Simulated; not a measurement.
# Where the states of 1T-MgI₂ monolayer lie

1T-MgI₂ monolayer; a = 4.140 Å in the plane. Computed with PBEsol (a plane-wave cutoff of 420 eV and 6 × 6 × 1 k-points). The curves are smoothed (Gaussian, σ = 0.2 eV). Zero is the top of the valence band. Much of the empty weight without a curve is what the projection leaves unassigned; the run counts them as Mg 3p, though other empty shells have a part in them.

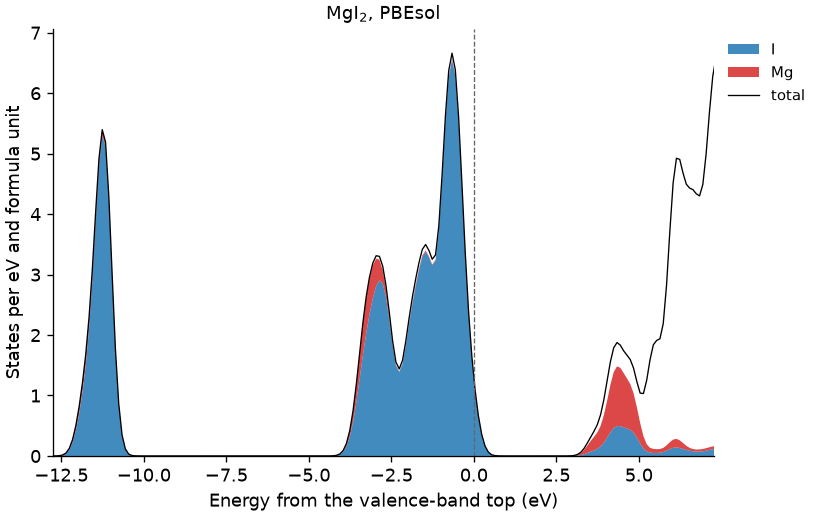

The uppermost 1 eV of the filled states is nearly all I 5p (98 %). The gap is 3.6 eV wide. Two groups of filled states stand apart in the plot, 7.1 eV from each other: 12 electrons per formula unit between −3.8 and 0.0 eV (I 5p leads) and 4 electrons per formula unit between −12.2 and −10.9 eV (I 5s leads). The tallest filled peak in the plot stands near −0.7 eV and is nearly all I 5p (98 %).

PBEsol as a rule gives too small a gap. Spin–orbit coupling is left out; with I it would split and shift some states.

Measured cost: 3.9 s on 4 threads of Intel Xeon Platinum 8488C (Sapphire Rapids), shared host (SCF, states at listed k-points, fields at the nuclei and DOS, PBEsol, MgI2, 3 atoms, k-mesh 6×6×1, cutoff 420 eV).
